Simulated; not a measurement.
**A point defect in ZnF2: Hg on a Zn site**

Aim: make a Hg on a Zn site in a supercell of 48 atoms of ZnF2, relax it, in the charges +1, 0, -1, and find its formation energy, moment and surroundings.

Computed with an electronic-structure code (DFT PBE, scalar-relativistic, plane waves, PAW, unless a step's input says otherwise).

2 further runs of the same task are left out: 2 set aside as unsound or not needed.

**1. The system as given**

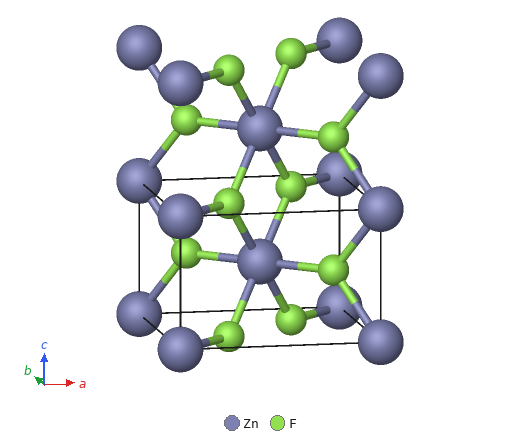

The starting structure, seen slightly off an axis (zinc blue, fluorine green). 1×1×2 cells are drawn. Atoms on the faces are drawn again on the opposite ones.

As a file:

```
CELL_PARAMETERS angstrom
4.79987 0.00000 0.00000
0.00000 4.79987 0.00000
0.00000 0.00000 3.17548
ATOMIC_POSITIONS crystal
Zn 0.50000 0.50000 0.50000
Zn 0.00000 0.00000 0.00000
F 0.69562 0.69562 0.00000
F 0.80438 0.19562 0.50000
F 0.30438 0.30438 0.00000
F 0.19562 0.80438 0.50000
```

It goes back to an entry of the Materials Project.

This cell was relaxed beforehand with the same method: volume 12.19 Å³/atom, gap on the mesh 3.52 eV.

The host's static dielectric tensor, from an earlier linear-response run, has a mean of 8.60.

The perfect supercell (rows -1 -1 2; -1 1 -2; 1 -1 -2 in vectors of this cell) was computed beforehand with the same settings: E(σ→0) = -78993.5642 eV for 48 atoms, gap 4.09 eV on its own mesh.

**2. The defect cell**

The atom at (0.000, 0.375, 0.875) of the supercell is replaced. The other atoms start on their ideal sites. Its neighbours are 6 F at 2.07 Å.

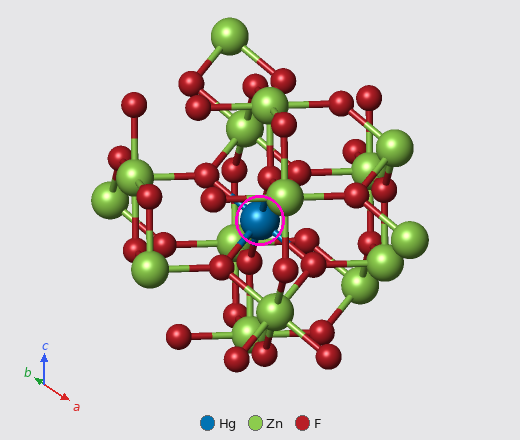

The defect cell at the start, seen slightly off an axis (mercury blue, zinc green, fluorine red). The defect atom is ringed. Each atom of the cell is drawn once, in a box centred on the defect.

**3. Charge state 0**

Input file input.yaml:

```yaml
crystal:
  lattice:
    - [-4.7998656162, -4.7998656162, 6.3509535801]
    - [-4.7998656162, 4.7998656162, -6.3509535801]
    - [4.7998656162, -4.7998656162, -6.3509535801]
  atoms:
    - { symbol: Hg, position: [0.0, 0.375, 0.875] }
    - { symbol: Zn, position: [0.0, 0.125, 0.625] }
    - { symbol: Zn, position: [0.0, 0.875, 0.375] }
    - { symbol: Zn, position: [0.0, 0.625, 0.125] }
    - { symbol: Zn, position: [0.5, 0.375, 0.375] }
    - { symbol: Zn, position: [0.5, 0.125, 0.125] }
    - { symbol: Zn, position: [0.5, 0.875, 0.875] }
    - { symbol: Zn, position: [0.5, 0.625, 0.625] }
    - { symbol: Zn, position: [0.5, 0.25, 0.75] }
    - { symbol: Zn, position: [0.5, 0.0, 0.5] }
    - { symbol: Zn, position: [0.5, 0.75, 0.25] }
    - { symbol: Zn, position: [0.5, 0.5, 0.0] }
    - { symbol: Zn, position: [0.0, 0.25, 0.25] }
    - { symbol: Zn, position: [0.0, 0.0, 0.0] }
    - { symbol: Zn, position: [0.0, 0.75, 0.75] }
    - { symbol: Zn, position: [0.0, 0.5, 0.5] }
    - { symbol: F, position: [0.804375517, 0.4021877585, 0.9021877585] }
    - { symbol: F, position: [0.804375517, 0.1521877585, 0.6521877585] }
    - { symbol: F, position: [0.804375517, 0.9021877585, 0.4021877585] }
    - { symbol: F, position: [0.804375517, 0.6521877585, 0.1521877585] }
    - { symbol: F, position: [0.304375517, 0.4021877585, 0.4021877585] }
    - { symbol: F, position: [0.304375517, 0.1521877585, 0.1521877585] }
    - { symbol: F, position: [0.304375517, 0.9021877585, 0.9021877585] }
    - { symbol: F, position: [0.304375517, 0.6521877585, 0.6521877585] }
    - { symbol: F, position: [1.0, 0.2228122415, 0.0271877585] }
    - { symbol: F, position: [1.0, 0.9728122415, 0.7771877585] }
    - { symbol: F, position: [1.0, 0.7228122415, 0.5271877585] }
    - { symbol: F, position: [1.0, 0.4728122415, 0.2771877585] }
    - { symbol: F, position: [0.5, 0.2228122415, 0.5271877585] }
    - { symbol: F, position: [0.5, 0.9728122415, 0.2771877585] }
    - { symbol: F, position: [0.5, 0.7228122415, 0.0271877585] }
    - { symbol: F, position: [0.5, 0.4728122415, 0.7771877585] }
    - { symbol: F, position: [0.195624483, 0.5978122415, 0.0978122415] }
    - { symbol: F, position: [0.195624483, 0.3478122415, 0.8478122415] }
    - { symbol: F, position: [0.195624483, 0.0978122415, 0.5978122415] }
    - { symbol: F, position: [0.195624483, 0.8478122415, 0.3478122415] }
    - { symbol: F, position: [0.695624483, 0.5978122415, 0.5978122415] }
    - { symbol: F, position: [0.695624483, 0.3478122415, 0.3478122415] }
    - { symbol: F, position: [0.695624483, 0.0978122415, 0.0978122415] }
    - { symbol: F, position: [0.695624483, 0.8478122415, 0.8478122415] }
    - { symbol: F, position: [1.0, 0.5271877585, 0.7228122415] }
    - { symbol: F, position: [1.0, 0.2771877585, 0.4728122415] }
    - { symbol: F, position: [1.0, 0.0271877585, 0.2228122415] }
    - { symbol: F, position: [1.0, 0.7771877585, 0.9728122415] }
    - { symbol: F, position: [0.5, 0.5271877585, 0.2228122415] }
    - { symbol: F, position: [0.5, 0.2771877585, 0.9728122415] }
    - { symbol: F, position: [0.5, 0.0271877585, 0.7228122415] }
    - { symbol: F, position: [0.5, 0.7771877585, 0.4728122415] }
  host:
    lattice:
      - [4.7998656162, 0.0, 0.0]
      - [0.0, 4.7998656162, 0.0]
      - [0.0, 0.0, 3.17547679]
    atoms:
      - { symbol: Zn, position: [0.5, 0.5, 0.5] }
      - { symbol: Zn, position: [0.0, 0.0, 0.0] }
      - { symbol: F, position: [0.695624483, 0.695624483, 0.0] }
      - { symbol: F, position: [0.804375517, 0.195624483, 0.5] }
      - { symbol: F, position: [0.304375517, 0.304375517, 0.0] }
      - { symbol: F, position: [0.195624483, 0.804375517, 0.5] }
basis:
  ecutwfc: 420
  xc_grid: 2
kpoints:
  mp_grid: { grid: [2, 2, 2], shift: [0.5, 0.5, 0.5] }
hamiltonian:
  xc: pbe
scf:
  occupations: { method: gaussian, width: 0.01 }
output:
  forces: true
  stress: false
  eigenvalues: true
  charged_corrections:
    defect_position: [0.0, 0.375, 0.875]
    epsilon: [[9.3096, 0.0, 0.0], [0.0, 9.3096, 0.0], [0.0, 0.0, 7.1905]]
  write_density: true
  write_potential: true
  elf: true
  volumetric_format: npy
relax:
  adjacent_minimum: "off"
  f_tol: 0.025
  max_steps: 45
```

Started as:

```
dft run input.yaml --threads 4 --pin off --max-ram 6144MiB --backend cpu --events-out ev --progress --plain --runs-dir out
```

Standard output, shortened:

```text
Warning: RAYON_NUM_THREADS=4 ignored (pool sized by the plan → 4); use --threads N
[...]
Pseudopotentials: kind: paw
Pseudopotential: Hg, paw, valence charge 20, recommended cutoff 420 eV (normal), Hg.paw
Pseudopotential: Zn, paw, valence charge 12, recommended cutoff 420 eV (normal), Zn.paw
Pseudopotential: F, paw, valence charge 7, recommended cutoff 420 eV (normal), F.paw
Functional definition: PBE
[...]
Crystal: 48 atoms, lattice volume = 585.271 Å³
Basis set: ecut = 420 eV, 11473 PW (Γ), exchange–correlation on 128×128×128 points (8 copies of the dense FFT grid, shifted against one another)
Bands: 260, of which v1, the nominal top of the filled ones, is band 212 counted from 1 (211 counted from 0)
[...]
relax step   5: F+E_penalty+E_count = -89484.79200967 eV  Δ(F+E_penalty+E_count) = -8.883e-4 eV  max|allowed force component| = 1.787e-2 eV/Å  Δτ_max = 0.0053 Å  (6 SCF iters, accepted)
SCF converged after 6 iterations
Free energy (F): -89484.792010 eV
[...]
E sigma→0 (E₀):  -89484.792010 eV
Fermi energy:    5.243863 eV
[...]
--- Forces (eV/Å), atoms counted from 1 ---
  atom   1  Hg    -0.00000000     0.00000000     0.00000000
  atom   2  Zn    -0.00000000     0.00000000    -0.01786681
  atom   3  Zn     0.00000000    -0.00000000     0.00000000
  atom   4  Zn    -0.00000000     0.00000000     0.01786681
  atom   5  Zn     0.00000000     0.00000000    -0.00000000
  atom   6  Zn     0.00000000     0.00000000     0.00000000
  atom   7  Zn     0.00000000     0.00000000     0.00000000
  atom   8  Zn     0.00000000     0.00000000     0.00000000
[...]
```

**4. The output, continued: Hg on a Zn site (a), charge +0, atoms relaxed at the host's cell**

Output, continued:

```text
  max |Σ_I F_I| component: 4.77e-18 eV/Å
--- Band table (eV) ---
  k-point 0: bands = ["-107.8910", "-56.4543", "-56.4470", "-56.4359", "-18.0417", "-17.9512", "-17.9410", "-17.8595", "-17.8245", "-17.7425", "-17.7179", "-17.6800", "-17.6537", "-17.6133", "-17.5937", "-17.5853", "-17.5688", "-17.5295", "-17.5209", "-17.5115", "-17.4965", "-17.4931", "-17.4735", "-17.4496", "-17.4444", "-17.4194", "-17.3770", "-17.3415", "-17.3328", "-17.3327", "-17.3173", "-17.3084", "-17.3010", "-17.3008", "-17.2872", "-17.2600", "-2.2892", "-2.1952", "-1.9403", "-1.9395", "-1.8146", "-1.7419", "-1.6166", "-1.6019", "-1.5997", "-1.5024", "-1.3881", "-1.3841", "-1.3815", "-1.3438", "-1.3436", "-1.3435", "-1.2650", "-1.2318", "-1.1873", "-1.1506", "-1.1454", "-1.1273", "-1.1103", "-1.1059", "-1.0840", "-1.0724", "-1.0571", "-1.0350", "-1.0035", "-0.9922", "-0.9735", "-0.9621", "-0.9621", "-0.9560", "-0.9331", "-0.8804", "-0.6826", "-0.6703", "-0.5893", "-0.5496", "-0.5326", "-0.4932", "-0.4586", "-0.4564", "-0.4291", "-0.4280", "-0.4234", "-0.4144", "-0.3853", "-0.3618", "-0.2737", "-0.2402", "-0.2396", "-0.2179", "-0.1292", "-0.1098", "-0.0334", "-0.0323", "-0.0302", "-0.0172", "0.0676", "0.0744", "0.0986", "0.1034", "0.1130", "0.1156", "0.1416", "0.1519", "0.1574", "0.1991", "0.2378", "0.2638", "0.2693", "0.2975", "0.3038", "0.3124", "0.3127", "0.3160", "0.3240", "0.3429", "0.3603", "0.3864", "0.3894", "0.4225", "0.4298", "0.4647", "0.4770", "0.4822", "0.5242", "0.5444", "0.5861", "0.5932", "0.5993", "0.7207", "0.7284", "0.7404", "0.7709", "0.7729", "0.8006", "0.8327", "0.8414", "0.8496", "0.8570", "0.8641", "0.8825", "0.8894", "0.9085", "0.9442", "1.2329", "1.2398", "1.2442", "1.2693", "1.2957", "1.2998", "1.3106", "1.3175", "1.3981", "1.5046", "1.5868", "1.5992", "1.6566", "1.6644", "1.6906", "1.7051", "1.7436", "1.7696", "1.7953", "1.8287", "1.8947", "1.9717", "1.9972", "2.0052", "2.0275", "2.0304", "2.0438", "2.0593", "2.0697", "2.0737", "2.0857", "2.0921", "2.1195", "2.1301", "2.1421", "2.1454", "2.1583", "2.1677", "2.1842", "2.1897", "2.2126", "2.2911", "2.3147", "2.3241", "2.3916", "2.4083", "2.4196", "2.4522", "2.4981", "2.5113", "2.5128", "2.5500", "2.6739", "2.6794", "2.6889", "2.7050", "2.9699", "2.9731", "2.9875", "3.0993", "3.1789", "3.1902", "3.2329", "3.2708", "3.3191", "3.3327", "3.3983", "3.5293", "7.4095", "8.7117", "8.7268", "8.7456", "9.8149", "10.6848", "10.7051", "10.7215", "11.0743", "11.1849", "11.2183", "11.3512", "11.9365", "12.0227", "12.0406", "12.1597", "12.8002", "12.8196", "13.1341", "13.1882", "13.8672", "14.0531", "14.1161", "14.1579", "14.1954", "14.2098", "14.2654", "14.3794", "14.7443", "14.8692", "14.9013", "14.9900", "15.0339", "15.2010", "15.2358", "15.4354", "15.6788", "15.9456", "16.0120", "16.1614", "16.7885", "16.8346", "16.8733", "16.8943", "16.9501", "17.0420", "17.0444", "17.2046"]
[... 2 lines left out ...]
--- Relaxed structure (5 steps of the walk, 5 accepted, 0 SCFs on fresh bases) ---
  F+E_penalty+E_count = -89484.79200967 eV   max|allowed force component| = 1.787e-2 eV/Å
  atoms:
    - { symbol: Hg, position: [0.0, 0.37500000000000006, 0.8750000000000002] }
    - { symbol: Zn, position: [0.0, 0.11937623505881861, 0.6193762350588188] }
    - { symbol: Zn, position: [0.0, 0.8750000000000002, 0.37500000000000006] }
    - { symbol: Zn, position: [0.0, 0.6306237649411814, 0.1306237649411814] }
    - { symbol: Zn, position: [0.5000000000000001, 0.37500000000000006, 0.37500000000000006] }
    - { symbol: Zn, position: [0.5000000000000001, 0.12500000000000006, 0.12500000000000006] }
    - { symbol: Zn, position: [0.5000000000000001, 0.8750000000000002, 0.8750000000000002] }
    - { symbol: Zn, position: [0.5000000000000001, 0.6250000000000001, 0.6250000000000001] }
    - { symbol: Zn, position: [0.4957928476863011, 0.24907270233232814, 0.7490727023323283] }
    - { symbol: Zn, position: [0.4957928476863011, -0.003279854646027095, 0.49672014535397296] }
    - { symbol: Zn, position: [0.5042071523136991, 0.7532798546460271, 0.2532798546460271] }
    - { symbol: Zn, position: [0.5042071523136991, 0.500927297667672, 0.0009272976676718782] }
    - { symbol: Zn, position: [0.0, 0.24551489378228913, 0.2577566126816851] }
    - { symbol: Zn, position: [0.0, -0.0077566126816850205, 0.00448510621771094] }
    - { symbol: Zn, position: [0.0, 0.7577566126816851, 0.7455148937822892] }
    - { symbol: Zn, position: [0.0, 0.504485106217711, 0.4922433873183151] }
    - { symbol: F, position: [0.7919858117458011, 0.41272527238109114, 0.912725272381091] }
    - { symbol: F, position: [0.7919858117458011, 0.12926053936470996, 0.62926053936471] }
    - { symbol: F, position: [0.8026477100010636, 0.8993032354381896, 0.3993032354381896] }
    - { symbol: F, position: [0.8026477100010635, 0.653344474562874, 0.15334447456287406] }
    - { symbol: F, position: [0.30448291934098715, 0.3991852136846149, 0.40477556336621834] }
    - { symbol: F, position: [0.3044829193409871, 0.14970735597476878, 0.15529770565637221] }
    - { symbol: F, position: [0.30448291934098703, 0.9047755633662183, 0.899185213684615] }
    - { symbol: F, position: [0.30448291934098715, 0.6552977056563721, 0.6497073559747688] }
    - { symbol: F, position: [1.0000000000000002, 0.2088272206852015, 0.041172779314798624] }
    - { symbol: F, position: [1.0, 0.9742133271511835, 0.7789479686688682] }
    - { symbol: F, position: [1.0, 0.727674960358121, 0.5223250396418792] }
    - { symbol: F, position: [1.0, 0.47105203133113194, 0.27578667284881664] }
    - { symbol: F, position: [0.5082710599161445, 0.22638944188176877, 0.5318816180343758] }
    - { symbol: F, position: [0.5, 0.9743859788476081, 0.27561402115239203] }
    - { symbol: F, position: [0.49172894008385565, 0.7181183819656244, 0.02361055811823129] }
    - { symbol: F, position: [0.5000000000000001, 0.4743859788476081, 0.7756140211523921] }
    - { symbol: F, position: [0.20801418825419904, 0.6207394606352903, 0.12073946063529012] }
    - { symbol: F, position: [0.208014188254199, 0.337274727618909, 0.837274727618909] }
    - { symbol: F, position: [0.1973522899989365, 0.096655525437126, 0.5966555254371261] }
    - { symbol: F, position: [0.19735228999893653, 0.8506967645618106, 0.35069676456181065] }
    - { symbol: F, position: [0.695517080659013, 0.6002926440252313, 0.5947022943436279] }
    - { symbol: F, position: [0.6955170806590131, 0.35081478631538526, 0.3452244366337817] }
    - { symbol: F, position: [0.695517080659013, 0.09470229434362781, 0.1002926440252313] }
    - { symbol: F, position: [0.6955170806590131, 0.8452244366337818, 0.8508147863153852] }
    - { symbol: F, position: [1.0000000000000002, 0.5411727793147987, 0.7088272206852015] }
    - { symbol: F, position: [1.0000000000000002, 0.2789479686688682, 0.47421332715118336] }
    - { symbol: F, position: [1.0000000000000002, 0.022325039641879096, 0.22767496035812101] }
    - { symbol: F, position: [1.0, 0.7757866728488167, 0.971052031331132] }
    - { symbol: F, position: [0.4917289400838556, 0.5236105581182313, 0.21811838196562433] }
    - { symbol: F, position: [0.5, 0.27561402115239203, 0.9743859788476081] }
    - { symbol: F, position: [0.5082710599161446, 0.031881618034375725, 0.7263894418817689] }
    - { symbol: F, position: [0.5000000000000002, 0.7756140211523922, 0.4743859788476081] }
```

Wall time 94 s (4 threads of Arm Neoverse V1, shared host); peak memory 2.2 GiB.

The steps of the relaxation:

```csv
step,energy from step 1 (eV/cell),largest force component (eV/Å)
1,0.0000,2.6611
2,-1.7502,0.5345
3,-1.8587,0.1419
4,-1.8807,0.0368
5,-1.8816,0.0179
```

Step 1 is the start.

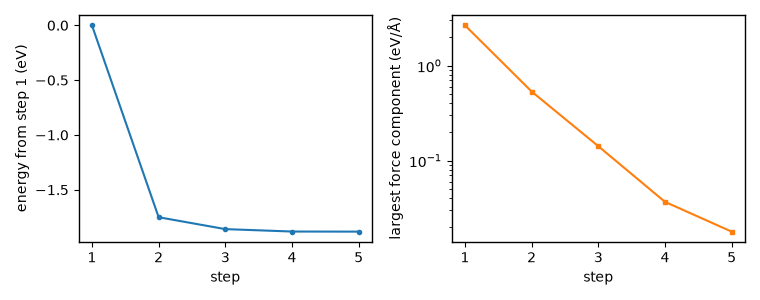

How energy and force went from step to step.

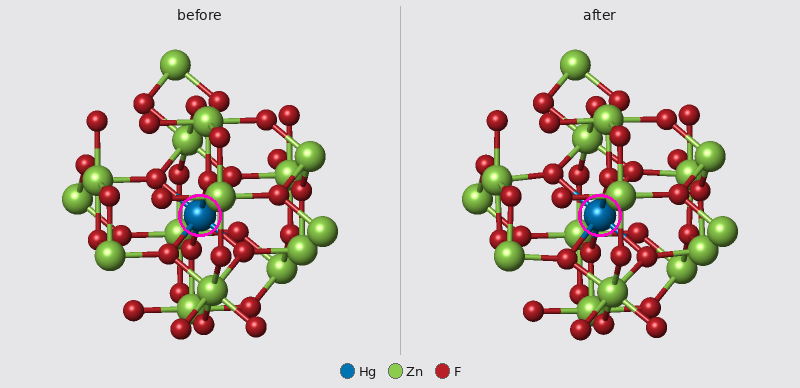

Before and after, at one scale. Each atom of the cell is drawn once, at one copy chosen for all pictures, so bonds across the cell's faces may be missing.

The largest move, 0.23 Å, is shared by several atoms, F18 among them.

The maps below use the cell's axes, with the origin moved to put the defect at the centre.

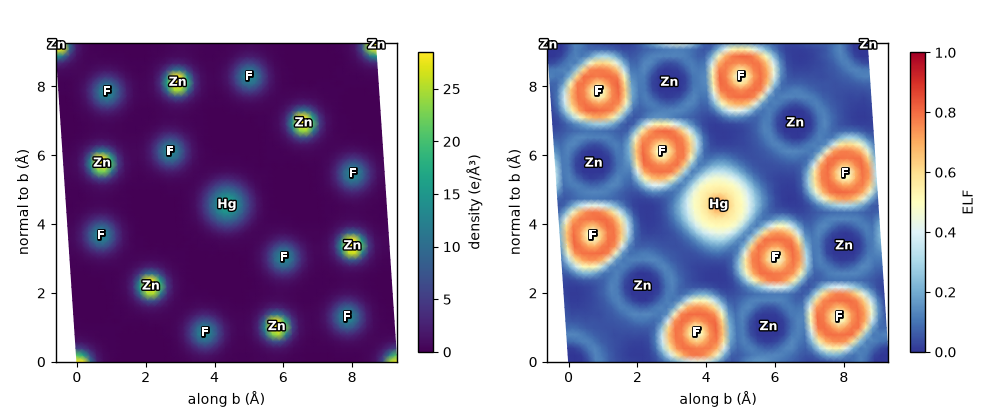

Density (left) and ELF (right) in a lattice plane of the grid's cell (edges 9.30 and 9.30 Å, at 0.511 of the third edge), which holds Hg and Zn and F. Only atoms in the plane are labelled; the density scale stops at 28.46 e/Å³. Both are smooth fields of the valence electrons: close to the nuclei they are not physical.

The highest ELF values outside the cores: 0.83 in the shell around F, 0.6 Å from F.

(Continued in part 2 of 3.)
